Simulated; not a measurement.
# 1T-SnO₂ monolayer: what photoemission sees of the valence band

1T-SnO₂ monolayer, a = 3.159 Å in the plane. An LDA calculation by the program (a plane-wave cutoff of 420 eV and 12 × 12 × 1 k-points). Each shell's density of states is weighted with its atomic cross section and broadened (Gaussian of 0.45 eV, Lorentzian of 0.05 eV growing by 0.08 eV per eV of depth). Atoms further below the surface count less.

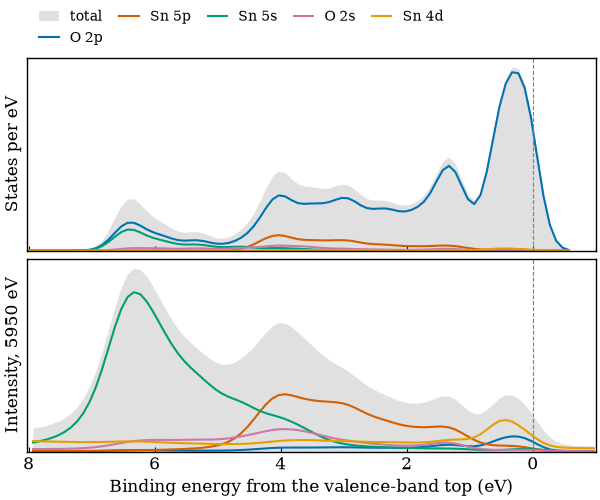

Of the filled states in the plot 82 % are O 2p, but they give 5 % of the intensity that these states yield at 5950 eV, since their cross section per electron is small. In the plot the spectrum peaks at 0.4 eV (Sn 4d, 57 %), 1.4 eV (Sn 5p, 45 %), 4.0 eV (a mix, Sn 5p first with 44 %) and 6.3 eV (Sn 5s, 87 %). Another strong line lies outside the plot: Sn 4d at 19.4 eV. Measured levels of such inner shells lie deeper. Spin–orbit coupling, left out here, splits the Sn 4d line. With the lifetime broadening chosen here, its tail reaches into the plot and counts in the shares. Deeper filled states (mostly O 2s, near 16.1 eV) aren't shown.

Measured spectra hold satellites and a background too, and their peaks are shifted by self-energy effects.

Cost of the run (SCF, states at listed k-points, fields at the nuclei and DOS, LDA, SnO2, 3 atoms, k-mesh 12×12×1, cutoff 420 eV): 2.8 s of wall time on 4 threads of AMD EPYC 7R13 (Zen 3), shared host.
